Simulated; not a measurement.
# Phonon dispersion of KI

KI, cubic, space group Fm3̄m (No. 225), with a = 7.066 Å. The plot shows phonons computed with PBE by density-functional perturbation theory on 4 × 4 × 4 wavevectors. The density of states is smoothed a little.

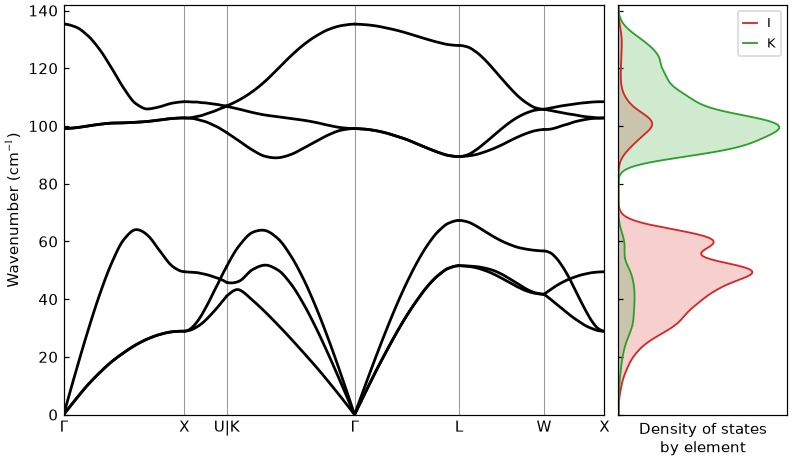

Six branches are drawn, three for each of the two atoms of the primitive cell. The highest frequency on these lines is 135 cm⁻¹, at Γ. A gap from 67.3 to 89.0 cm⁻¹ parts the acoustic from the optical branches. I has most of the kinetic energy under the gap (about 90 %), K over it (about 90 %). Half of the modes lie below 67.0 cm⁻¹, and the density of states is highest near 100 cm⁻¹. Along Γ–X, for example, the two lowest branches coincide: they are the transverse acoustic pair, which reaches 28.9 cm⁻¹ at X. With these modes the heat capacity at 300 K is 99 % of the Dulong–Petit value. The LO–TO splitting is included. It puts the highest mode at Γ, approached from X, at 135 cm⁻¹; without it all modes there would lie at 99.1 cm⁻¹ or below.

The run (DFPT phonons, PBE, KI, 2 atoms, k-mesh 8×8×8, cutoff 420 eV, q-mesh 4×4×4) took 9.2 min on 4 threads of Intel Xeon at 2.50GHz (Skylake/Cascade Lake), shared host.
